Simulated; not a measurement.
# Rh: Eliashberg function

Rhodium (Rh) in the cubic space group Fm3̄m, with a = 3.833 Å. Computed with PBE: phonons by linear response on 6 × 6 × 6 wavevectors.

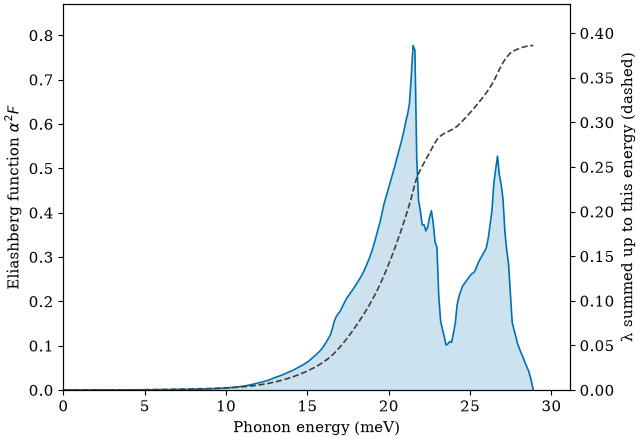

α²F counts the phonons at each energy, weighted by how strongly they scatter electrons at the Fermi level; λ is twice the integral of α²F(ω)/ω. The dashed line ends at λ = 0.39. Half of it comes from phonons under 21.0 meV. The logarithmic mean of the phonon energies, weighted by the coupling, is 20.7 meV. With μ* = 0.1 for the Coulomb repulsion the Allen–Dynes formula turns these numbers into a superconducting transition near 0.8 K, an estimate that depends strongly on λ and μ*.

Cost of the run (DFPT phonons and electron-phonon coupling, PBE, Rh, 1 atom, k-mesh 12×12×12, cutoff 1088.5 eV, q-mesh 6×6×6): 2.6 min of wall time on 16 threads of Arm Neoverse V2, shared host.
